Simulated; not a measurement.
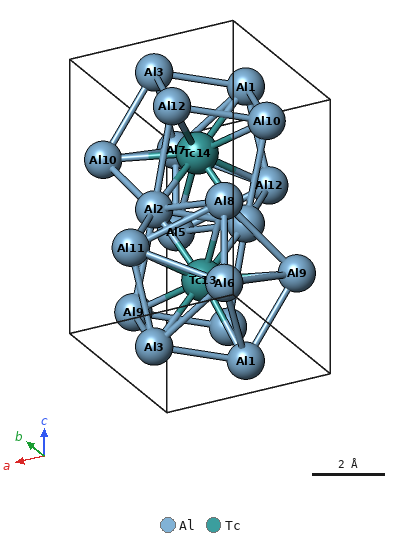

*The structure as given in the input (ball-and-stick view of the cell of the calculation, seen at an oblique angle; atoms are numbered from 1 in the order of the input).*

Single-point calculation of Al₆Tc

- system: Al₆Tc (Cmcm, 14 atoms in the cell)
- method: DFT PBEsol, scalar-relativistic, plane waves, PAW, no spin polarisation

The structure derives from a Materials Project entry. Figures and captions count atoms from 1; the log counts them from 0 in places.

Input file
```yaml
crystal:
  lattice:
    - [3.7854482309, -3.2680346217, 0.0]
    - [3.7854482309, 3.2680346217, 0.0]
    - [0.0, 0.0, 8.97717816]
  atoms:
    - { symbol: Al, position: [0.32421934, 0.32421934, 0.0] }
    - { symbol: Al, position: [0.67578066, 0.67578066, 0.5] }
    - { symbol: Al, position: [0.67578066, 0.67578066, 0.0] }
    - { symbol: Al, position: [0.32421934, 0.32421934, 0.5] }
    - { symbol: Al, position: [0.86562793, 0.13437207, 0.6006225] }
    - { symbol: Al, position: [0.13437207, 0.86562793, 0.1006225] }
    - { symbol: Al, position: [0.86562793, 0.13437207, 0.8993775] }
    - { symbol: Al, position: [0.13437207, 0.86562793, 0.3993775] }
    - { symbol: Al, position: [0.97324393, 0.38968594, 0.25] }
    - { symbol: Al, position: [0.02675607, 0.61031406, 0.75] }
    - { symbol: Al, position: [0.61031406, 0.02675607, 0.25] }
    - { symbol: Al, position: [0.38968594, 0.97324393, 0.75] }
    - { symbol: Tc, position: [0.45754486, 0.54245514, 0.25] }
    - { symbol: Tc, position: [0.54245514, 0.45754486, 0.75] }
basis:
  ecutwfc: 600
  fft_grid_basis: typed
kpoints:
  mp_grid: { grid: [8, 8, 4] }
hamiltonian:
  xc: pbesol
  pseudopotentials: { kind: paw }
scf:
  occupations: { method: gaussian, width: 0.05 }
  n_extra_bands: 14
output:
  forces: true
  stress: false
  eigenvalues: true
  bader: false
  write_density: false
  volumetric_format: npy
  band_densities:
    - { e_range: [-0.25, 0.25] }
    - { e_range: [-1.2, 0.0] }
    - { e_range: [0.0, 1.2] }
    - { e_range: [-10.73, -7.14] }
    - { e_range: [-7.14, -3.57] }
  dos:
    e_range: [-30, 8]
    de: 0.02
    method: { smearing: { sigma: 0.03, scheme: gaussian } }
    projected: { site_lists: { Al: [Al], Tc: [Tc] } }
checkpoint:
  read: start.run
  write: ck
  compress: false
  write_wavefunctions: false
  write_every: 100000
```

Machine: 4 threads of Arm Neoverse N1, 98 GiB of memory available, shared host.

Command:
```bash
dft run input.yaml --threads 4 --pin off --max-ram 8192MiB --backend cpu --events-out ev --progress --plain --runs-dir out
```

Log
```
scf.n_extra_bands = 14 over 33 filled bands (N_el = 66.0): the run solves 47 bands
Engine: dft, aarch64-unknown-linux-gnu
Pseudopotentials: kind: paw
Pseudopotential: Al, paw, valence charge 3, recommended cutoff 420 eV (normal), Al.paw
Pseudopotential: Tc, paw, valence charge 15, recommended cutoff 500 eV (normal), Tc.paw
Functional definition: PBEsol
  exchange = pbesol_x
  correlation = pbesol_c
Crystal: 14 atoms, lattice volume = 222.113 Å³
Basis set: ecut = 600 eV, 7365 PW (Γ), exchange–correlation on 80×80×144 points (8 copies of the dense FFT grid, shifted against one another)
Bands: 47, of which v1, the nominal top of the filled ones, is band 33 counted from 1 (32 counted from 0)
Symmetry: 8 space group operations
Space group: Cmcm (ITA 63), of the structure as read, at distance tolerance 6.1e-5 Å
k-points: 63 of 256
Non-local potential: Al, projectors of the file, l = 0: 2, l = 1: 2, l = 2: 1
Non-local potential: Tc, projectors of the file, l = 0: 3, l = 1: 3, l = 2: 2, l = 3: 2
PAW form: soft (Blöchl's): semilocal exchange-correlation on the pseudo side does not see the compensation charge
PAW frozen core: Al, regenerated for the run's functional, and the local potential with it (the file was generated under x = pbe(κ = 0.804, μ = 0.2195149727645171), c = pbe(β = 0.06672455060314922))
PAW frozen core: Tc, regenerated for the run's functional, and the local potential with it (the file was generated under x = pbe(κ = 0.804, μ = 0.2195149727645171), c = pbe(β = 0.06672455060314922))
PAW one-centre angular grid: Al, 110 points (default); XC on 64 Gauss nodes
PAW one-centre angular grid: Tc, 590 points (default); XC on 64 Gauss nodes
Initial density: read from a saved state, or passed on in memory by an earlier SCF of this step, an earlier step, the calling program or the single point that the run made first
Stability of the state it starts from, as read at its close in the unpolarized treatment: not read negative (Ritz values of 1 − χ₀K, real part plus size of imaginary part, from 1.1 to 1.1, by its mixing steps under the symmetry group of the SCF that read it)
Initial wavefunctions: pseudopotential atomic-orbital guess
Functional: x = pbesol(κ = 0.804, μ = 0.12345679012345678), c = pbesol(β = 0.046)
iter 1 solved again at ethr=3.72e-7 eV; its pass at ethr=3.10e-3 eV (dr2=2.46e-4 eV) is discarded
SCF iter   1: F=—  HF=-16973.533902 eV  |F-HF|=—  |Δ(HF+E_count)|=         —  Δρ=1.28e-6  dr2=6.39e-9  ethr=3.72e-7  ⟨swp⟩=3.2  Hψ=20724  notcnv=0
eigensolver tolerance schedule: the retry pair's looser diagonalisation over-reported the residual by 38410.18 of it (diagonalisation noise at an unbounded share of the residual, at the tolerance the schedule requests for it); recorded, not acted on — ethr = c·dr2/N_el stays at c = 1.0e-1
preconditioner: auto → Kerker (q_TF=auto, 2.229 Å⁻¹)  [metal: Δε(μ)=0.029 eV  Ē_g=6.374 eV  σ=0.050 eV  W_gap=0.30  n_scr=42 (ndim 8)  ℏωp=17.6 eV  f_vac=0.000  D(μ)=1.97/eV (n_scr^D=2)]
SCF iter   2: F=—  HF=-16973.533871 eV  |F-HF|=—  |Δ(HF+E_count)|=   3.11e-5  Δρ=6.08e-7  dr2=1.36e-9  ethr=9.69e-12  ⟨swp⟩=9.0  Hψ=12528  notcnv=0
SCF iter   3: F=-16973.533871 eV  HF=-16973.533871 eV  |F-HF|=5.09e-11  |Δ(HF+E_count)|=  3.13e-10  Δρ=1.69e-7  dr2=9.68e-11  ethr=2.05e-12  ⟨swp⟩=1.0  Hψ=8152  notcnv=0
SCF 1 converged in 3 iterations: F = -16973.533871 eV  dr2 = 9.68e-11
  greatest PAW one-centre occupation: 0.990 electrons in one spin orbital (limit 2), on the Tc atom at site 13 (counted from 0), in its partial waves of l = 0
SCF converged after 3 iterations
Free energy (F): -16973.533871 eV
Harris-Foulkes:  -16973.533871 eV  (|F-HF|=5.09e-11)
Internal energy: -16973.531405 eV  (E = F + TS)
E sigma→0 (E₀):  -16973.532638 eV
Entropy (-TS):   -0.002466 eV (-0.176 meV/atom)
Fermi energy:    9.749558 eV
--- Per-component energies (eV) ---
  E_band       = -275.566084
  E_kinetic    = 1535.876369
  E_local      = -4744.370716  (includes V_loc(G=0)·N_el)
  E_nonlocal   = 701.405486
  E_hartree    = 1732.364633
  E_xc         = -953.965246
  E_vxc        = -945.029700  (∫ρ·V_xc dr)
  E_paw        = -11897.273575  (= ΣΔE_a)
  E_vpaw       = -288.177019  (= ΣTr[D̂ρ^β])
  E_aug_tail   = -0.000015  (compensation charges beyond the density's cutoff)
  E_ewald      = -3348.251698
  E_core_change = 0.683357  (= ΣΔE_core)
  E_smearing   = -0.002466  (= −TS)
  E_closure    = 0.000000  (closes the sum)
  Σ components = -16973.533871   (vs F -16973.533871, Δ=0.00e0)
--- Forces (eV/Å), atoms counted from 1 ---
  atom   1  Al    -0.00104219     0.00000000    -0.00000000
  atom   2  Al     0.00104219     0.00000000    -0.00000000
  atom   3  Al     0.00104219     0.00000000     0.00000000
  atom   4  Al    -0.00104219     0.00000000     0.00000000
  atom   5  Al    -0.00000000     0.01278470    -0.02218605
  atom   6  Al    -0.00000000    -0.01278470    -0.02218605
  atom   7  Al     0.00000000     0.01278470     0.02218605
  atom   8  Al    -0.00000000    -0.01278470     0.02218605
  atom   9  Al    -0.01213597     0.01244401     0.00000000
  atom  10  Al     0.01213597    -0.01244401     0.00000000
  atom  11  Al     0.01213597     0.01244401     0.00000000
  atom  12  Al    -0.01213597    -0.01244401     0.00000000
  atom  13  Tc     0.00000000     0.05422263     0.00000000
  atom  14  Tc     0.00000000    -0.05422263     0.00000000
  max |Σ_I F_I| component: 6.94e-18 eV/Å
--- Band table (eV; the first three rows and the last of 63) ---
  k-point 0: bands = ["-56.2616", "-56.2616", "-28.4648", "-28.4646", "-28.4352", "-28.4318", "-28.4141", "-28.4136", "-0.9652", "0.8098", "0.9660", "4.1868", "4.2125", "4.7567", "5.3265", "5.4160", "5.5220", "5.5891", "5.8844", "6.1562", "6.4606", "6.4615", "6.7743", "6.7895", "6.8882", "7.0904", "7.5657", "7.7012", "7.8292", "8.2077", "8.3818", "8.9487", "9.1686", "9.6288", "10.4086", "10.5843", "11.1890", "11.4483", "11.5392", "11.6120", "12.0973", "12.6630", "12.7012", "12.9827", "13.0081", "13.6559", "13.6562"]
  k-point 1: bands = ["-56.2616", "-56.2616", "-28.4647", "-28.4646", "-28.4347", "-28.4323", "-28.4140", "-28.4136", "-0.8464", "0.0877", "1.8813", "3.9979", "4.2963", "4.7303", "4.9908", "5.2435", "5.3111", "5.4253", "5.7213", "5.7521", "6.7280", "6.8081", "6.8764", "6.9858", "7.0852", "7.3504", "7.4734", "7.7704", "8.0337", "8.4563", "8.5098", "9.1599", "9.2142", "9.2641", "10.4370", "10.8579", "10.9599", "11.1766", "11.4517", "11.5848", "11.8507", "11.8667", "12.1890", "12.8581", "13.1009", "13.3025", "14.0163"]
  k-point 2: bands = ["-56.2616", "-56.2616", "-28.4647", "-28.4647", "-28.4335", "-28.4335", "-28.4138", "-28.4138", "-0.4926", "-0.4926", "3.0109", "3.0109", "4.5217", "4.5217", "5.0351", "5.0351", "5.2459", "5.2459", "5.6103", "5.6103", "6.8884", "6.8884", "6.9393", "6.9393", "7.2971", "7.2971", "7.8710", "7.8710", "8.2957", "8.2957", "9.1251", "9.1251", "9.1535", "9.1535", "10.6931", "10.6931", "10.9465", "10.9465", "11.4523", "11.4523", "11.7252", "11.7252", "11.8844", "11.8844", "12.8769", "12.8769", "14.7767"]
  k-point 62: bands = ["-56.2615", "-56.2615", "-28.4656", "-28.4656", "-28.4334", "-28.4334", "-28.4151", "-28.4151", "1.8129", "1.8129", "2.0523", "2.0523", "2.8980", "2.8980", "3.1747", "3.1747", "5.0364", "5.0364", "5.1513", "5.1513", "5.8492", "5.8492", "6.5047", "6.5047", "7.6099", "7.6099", "8.4252", "8.4252", "8.7748", "8.7748", "9.0334", "9.0334", "9.7451", "9.7451", "12.4694", "12.4694", "12.7578", "12.7578", "13.0519", "13.0519", "13.3748", "13.3748", "13.7097", "13.7097", "13.7462", "13.7462", "13.8499"]
--- Band densities, each state counted as filled ---
  window                                       electrons  max residual (eV)  cut levels
  e_range: [-0.25, 0.25]                        1.500000             6.2e-5           0
  e_range: [-1.2, 0]                            7.492188             3.7e-7           0
  e_range: [0, 1.2]                             5.468750             1.2e-4           0
  e_range: [-10.73, -7.14]                      7.171875             2.6e-7           0
  e_range: [-7.14, -3.57]                      16.343750             4.1e-7           0
```

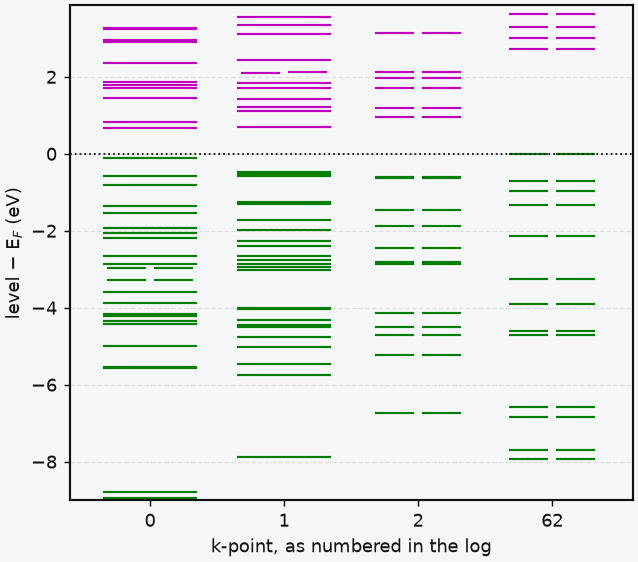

*Kohn–Sham levels near the Fermi level (dotted) at the few k-points that the log prints; levels within 0.02 eV of each other stand side by side.*

The system is metallic on the full mesh.

Results in brief

```json
{"quantity": "outcome", "value": "converged"}
{"quantity": "space group (tolerance 0.01 Å)", "value": "Cmcm (63)"}
{"quantity": "electrons treated", "value": "66"}
{"quantity": "free energy", "value": "−16973.5339 eV"}
{"quantity": "Fermi energy", "value": "9.750 eV"}
{"quantity": "gap on the k-point mesh", "value": "none (metallic)"}
{"quantity": "largest force (length of the vector)", "value": "0.054 eV/Å"}
{"quantity": "wall time", "value": "33 s (CPU time 2.2 min)"}
{"quantity": "peak memory", "value": "1.3 GiB"}
```
